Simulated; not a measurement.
# CdMe(SeMe) (C₂H₆CdSe): one molecule under many settings

Aim: run CdMe(SeMe) (C₂H₆CdSe) under a spread of inputs, and see what each costs and gives.

The runs use an electronic-structure code, Gaussian basis; the settings change from run to run.

1 further run of the same task is left out (set aside as unsound or not needed).

## 1. The geometry

An earlier PBE-D4/def2-SVP relaxation fixed the geometry. Cd takes a core potential in def2 sets; no spin-orbit term is included.

10 atoms, charge 0, spin multiplicity 1.

Atoms are counted from 1 here; the program's logs count them from 0.

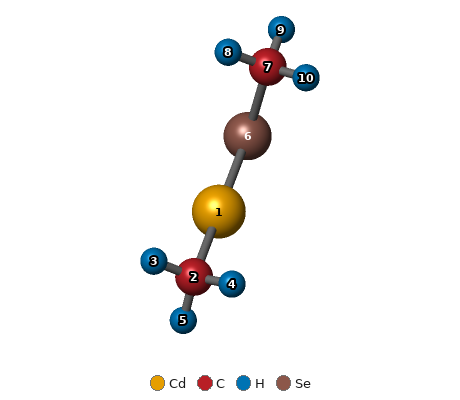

The geometry (cadmium amber, carbon red, hydrogen blue, selenium brown); atoms are numbered from 1 in the order of the file.

Coordinates:

| atom | x (Å) | y (Å) | z (Å) |
| --- | --- | --- | --- |
| Cd1 | 0.2679 | -0.7501 | 0.5711 |
| C2 | 0.1818 | -0.4427 | 2.6727 |
| H3 | -0.8631 | -0.2515 | 2.9861 |
| H4 | 0.8096 | 0.4249 | 2.9552 |
| H5 | 0.5559 | -1.3430 | 3.1985 |
| Se6 | 0.3801 | -1.1417 | -1.8849 |
| C7 | -0.2474 | 0.6346 | -2.5142 |
| H8 | -1.2763 | 0.8462 | -2.1704 |
| H9 | -0.2447 | 0.5812 | -3.6191 |
| H10 | 0.4363 | 1.4422 | -2.1949 |

## 2. HSE06/def2-TZVP

This run has atoms shaken by 0.03 Å, D3(BJ) with three-body dispersion.

File in.yaml:

```yaml
crystal:
  periodic: [false, false, false]
  atoms:
    - {symbol: Cd, position_ang: [0.210183, -0.763948, 0.516762]}
    - {symbol: C, position_ang: [0.151302, -0.423167, 2.599999]}
    - {symbol: H, position_ang: [-0.873132, -0.254436, 2.993029]}
    - {symbol: H, position_ang: [0.796110, 0.389233, 2.991830]}
    - {symbol: H, position_ang: [0.594821, -1.371296, 3.238548]}
    - {symbol: Se, position_ang: [0.395909, -1.133168, -1.900624]}
    - {symbol: C, position_ang: [-0.216150, 0.648526, -2.522242]}
    - {symbol: H, position_ang: [-1.304449, 0.863131, -2.211522]}
    - {symbol: H, position_ang: [-0.260702, 0.596354, -3.647307]}
    - {symbol: H, position_ang: [0.442209, 1.440091, -2.210109]}
basis:
  gaussian: {orbitals: def2-TZVP}
hamiltonian: {xc: {name: HSE06}, dispersion: d3bjatm}
scf: {omitted_lower_state_checks: [starts]}
output: {forces: true}
```

On the command line:

```sh
$ dft run in.yaml --threads 4 --pin off --events-out ev --progress --plain --max-ram 3916MiB
```

What it wrote (excerpt; [...] marks lines left out):

```text
Functional definition: HSE06
  name "HSE06"
  cite "Heyd, Scuseria & Ernzerhof, J. Chem. Phys. 118, 8207 (2003) doi:10.1063/1.1564060"
  cite "Krukau, Vydrov, Izmaylov & Scuseria, J. Chem. Phys. 125, 224106 (2006) doi:10.1063/1.2404663"
  cite "Heyd & Scuseria, J. Chem. Phys. 120, 7274 (2004) doi:10.1063/1.1668634"
  cite "Ernzerhof & Perdew, J. Chem. Phys. 109, 3313 (1998) doi:10.1063/1.476928"
  cite "Perdew, Burke & Ernzerhof, Phys. Rev. Lett. 77, 3865 (1996) doi:10.1103/PhysRevLett.77.3865"
  parent pbe
[...]
  # The whole range is PBE's own exchange, as in plane waves. The composition of these papers is wPBEh.
[...]
1456 factors; their error is unknown
101 factors; integrals over basis functions are off by at most 7.1e-7 eV
[...]
mean field -72077.14753816 eV, -2648.7863163821 hartree, gradient 2.6e-5 eV, S^2 0.000000; 0 other end points of the search recorded, 0 dependent functions left out
[...]
reference -72077.14758427 eV, -2648.7863180767 hartree; 36, 36 occupied and 150, 150 virtual orbitals, 1456 factors
Total energy: -72077.30682280 eV, -2648.7921699845 hartree
Atom 0 at     0.210183    -0.763948     0.516762 Å, force     0.130682     0.104917     0.331315 eV/Å
Atom 1 at     0.151302    -0.423167     2.599999 Å, force     0.969086    -1.844645     2.475488 eV/Å
Atom 2 at    -0.873132    -0.254436     2.993029 Å, force     0.504114    -0.113714    -0.312048 eV/Å
Atom 3 at     0.796110     0.389233     2.991830 Å, force    -0.355575    -0.119301    -0.583462 eV/Å
Atom 4 at     0.594821    -1.371296     3.238548 Å, force    -1.216584     2.006093    -1.773043 eV/Å
Atom 5 at     0.395909    -1.133168    -1.900624 Å, force    -0.140644     0.315627    -0.229698 eV/Å
Atom 6 at    -0.216150     0.648526    -2.522242 Å, force    -2.160185    -0.299234    -0.914007 eV/Å
Atom 7 at    -1.304449     0.863131    -2.211522 Å, force     1.737604    -0.325179    -0.221566 eV/Å
Atom 8 at    -0.260702     0.596354    -3.647307 Å, force     0.303585     0.024119     1.111766 eV/Å
Atom 9 at     0.442209     1.440091    -2.210109 Å, force     0.227918     0.251316     0.115254 eV/Å
Dipole moment:    -0.116287     0.262487     0.216341 e Å
Checks for a lower state left out: starts
```

It took 9.5 s on 4 threads of Intel Xeon at 2.50GHz, shared host.

Largest force 3.236 eV/Å, dipole 1.73 D.

## 3. RPBE/def2-SVP

Set apart from the defaults: charge -1, multiplicity 2, D3(BJ) dispersion, relativity set to none.

File in.yaml:

```yaml
crystal:
  periodic: [false, false, false]
  atoms:
    - {symbol: Cd, position_ang: [0.267922, -0.750105, 0.571088]}
    - {symbol: C, position_ang: [0.181763, -0.442710, 2.672705]}
    - {symbol: H, position_ang: [-0.863105, -0.251525, 2.986092]}
    - {symbol: H, position_ang: [0.809613, 0.424873, 2.955152]}
    - {symbol: H, position_ang: [0.555915, -1.342984, 3.198476]}
    - {symbol: Se, position_ang: [0.380053, -1.141746, -1.884946]}
    - {symbol: C, position_ang: [-0.247412, 0.634559, -2.514230]}
    - {symbol: H, position_ang: [-1.276347, 0.846228, -2.170407]}
    - {symbol: H, position_ang: [-0.244688, 0.581194, -3.619058]}
    - {symbol: H, position_ang: [0.436285, 1.442216, -2.194873]}
basis:
  gaussian: {orbitals: def2-SVP}
total_charge: -1
magnetization: {spin_polarized: true, initial_magnetization: 1}
hamiltonian: {xc: {name: RPBE}, dispersion: d3bj, pseudopotentials: {relativity: none}}
scf: {omitted_lower_state_checks: [starts]}
```

Launched as before.

What it wrote:

```text
Functional definition: RPBE
  name "RPBE"
  cite "Hammer, Hansen & Nørskov, Phys. Rev. B 59, 7413 (1999) doi:10.1103/PhysRevB.59.7413"
  cite "Perdew, Burke & Ernzerhof, Phys. Rev. Lett. 77, 3865 (1996) doi:10.1103/PhysRevLett.77.3865"
  parameter kappa = 0.804
  parameter beta = 0.06672455060314922
  exchange = rpbe_x(kappa = kappa, mu = beta*pi^2/3)
  correlation = pbe_c(beta = beta)
these checks for a lower state are left out or cut short: starts
1318 factors; their error is unknown
mean field evaluation 1: about -72065.8638 eV, gradient 4.0e1 eV
mean field evaluation 2: about -72038.6168 eV, gradient 7.4e1 eV
mean field evaluation 4: about -72073.5190 eV, gradient 1.1e1 eV
mean field evaluation 8: about -72074.2809 eV, gradient 1.8e-1 eV
mean field evaluation 16: about -72074.1665 eV, gradient 5.2e-4 eV
mean field -72074.16654486 eV, -2648.6767668989 hartree, gradient 2.6e-5 eV, S^2 0.752485; 0 other end points of the search recorded, 0 dependent functions left out
reference -72074.16659228 eV, -2648.6767686415 hartree; 37, 36 occupied and 84, 85 virtual orbitals, 1318 factors
Total energy: -72075.59839606 eV, -2648.7293864601 hartree
Checks for a lower state left out: starts
```

Run time: 5.5 s. Hardware: 4 threads of Intel Xeon at 2.50GHz, shared host.

⟨S²⟩ 0.752.

## 4. HSE06/def2-mTZVP

Options: multiplicity 3, D3(BJ) dispersion.

Changes to in.yaml since step 3:

```diff
@@ -14,6 +14,5 @@
 basis:
-  gaussian: {orbitals: def2-SVP}
-total_charge: -1
-magnetization: {spin_polarized: true, initial_magnetization: 1}
-hamiltonian: {xc: {name: RPBE}, dispersion: d3bj, pseudopotentials: {relativity: none}}
-scf: {omitted_lower_state_checks: [starts]}
+  gaussian: {orbitals: def2-mTZVP}
+magnetization: {spin_polarized: true, initial_magnetization: 2}
+hamiltonian: {xc: {name: HSE06}, dispersion: d3bj}
+output: {forces: true}
```

Same command.

What it wrote:

```text
Functional definition: HSE06
  name "HSE06"
  cite "Heyd, Scuseria & Ernzerhof, J. Chem. Phys. 118, 8207 (2003) doi:10.1063/1.1564060"
  cite "Krukau, Vydrov, Izmaylov & Scuseria, J. Chem. Phys. 125, 224106 (2006) doi:10.1063/1.2404663"
  cite "Heyd & Scuseria, J. Chem. Phys. 120, 7274 (2004) doi:10.1063/1.1668634"
  cite "Ernzerhof & Perdew, J. Chem. Phys. 109, 3313 (1998) doi:10.1063/1.476928"
  cite "Perdew, Burke & Ernzerhof, Phys. Rev. Lett. 77, 3865 (1996) doi:10.1103/PhysRevLett.77.3865"
  parent pbe
  parameter a = 0.25
  parameter omega = 0.11/bohr
  # The whole range is PBE's own exchange, as in plane waves. The composition of these papers is wPBEh.
  exchange = pbe_x - a*pbe_x_sr(omega) + a*exact_x_sr(omega)
  correlation = pbe_c
1273 factors; integrals over basis functions are off by at most 1.2e-3 eV
129 factors; integrals over basis functions are off by at most 5.3e-7 eV
mean field evaluation 1: about -72058.2371 eV, gradient 5.5e1 eV
mean field evaluation 2: about -72027.6278 eV, gradient 8.3e1 eV
mean field evaluation 4: about -72072.8029 eV, gradient 7.1e0 eV
mean field evaluation 8: about -72073.1921 eV, gradient 6.9e-1 eV
mean field evaluation 16: about -72073.1967 eV, gradient 2.0e-2 eV
mean field evaluation 32: about -72073.1967 eV, gradient 2.1e-5 eV
mean field evaluation 64: about -72072.9580 eV, gradient 1.1e0 eV
mean field -72073.19672835 eV, -2648.6411267997 hartree, gradient 1.3e-5 eV, S^2 2.005078; 10 other end points of the search recorded, 0 dependent functions left out
the calculation of the forces begins
reference -72073.19678086 eV, -2648.6411287291 hartree; 37, 35 occupied and 88, 90 virtual orbitals, 1273 factors
Total energy: -72073.35559797 eV, -2648.6469651503 hartree
Atom 0 at     0.267922    -0.750105     0.571088 Å, force    -0.266880     0.768099     0.578824 eV/Å
Atom 1 at     0.181763    -0.442710     2.672705 Å, force     0.184208    -0.443939     0.675887 eV/Å
Atom 2 at    -0.863105    -0.251525     2.986092 Å, force     0.523347    -0.079777    -0.254871 eV/Å
Atom 3 at     0.809613     0.424873     2.955152 Å, force    -0.335245    -0.426893    -0.251535 eV/Å
Atom 4 at     0.555915    -1.342984     3.198476 Å, force    -0.210827     0.502912    -0.101506 eV/Å
Atom 5 at     0.380053    -1.141746    -1.884946 Å, force     0.328889    -0.938980    -0.058767 eV/Å
Atom 6 at    -0.247412     0.634559    -2.514230 Å, force    -0.373702     1.012992    -1.281153 eV/Å
Atom 7 at    -1.276347     0.846228    -2.170407 Å, force     0.400998    -0.158570     0.204678 eV/Å
Atom 8 at    -0.244688     0.581194    -3.619058 Å, force    -0.040974     0.135004     0.276916 eV/Å
Atom 9 at     0.436285     1.442216    -2.194873 Å, force    -0.209813    -0.370848     0.211527 eV/Å
Dipole moment:     0.023232    -0.071450    -0.255020 e Å
```

Run time: 40 s. Hardware: 4 threads of Intel Xeon at 2.50GHz, shared host; peak memory 0.7 GiB.

Largest force 1.675 eV/Å, dipole 1.28 D, ⟨S²⟩ 2.005.

## 5. The runs in one table

| level | charge | multiplicity | geometry | functions | energy (eV) | time |
| --- | --- | --- | --- | --- | --- | --- |
| HSE06/def2-TZVP | 0 | 1 | shaken | 186 | -72077.307 | 9.5 s |
| RPBE/def2-SVP | -1 | 2 | relaxed | 121 | -72075.598 | 5.5 s |
| HSE06/def2-mTZVP | 0 | 3 | relaxed | 125 | -72073.356 | 40 s |

## 6. Summary of results

```
quantity                   value
    runs                       3
quickest    RPBE/def2-SVP, 5.5 s
 slowest  HSE06/def2-mTZVP, 40 s
```

**Reading.** The runs differ in state or geometry as well as level, so their energies can't be set against each other. Run time spans a factor of 7, from RPBE/def2-SVP to HSE06/def2-mTZVP. The jobs differ in tasks and options as well as level.
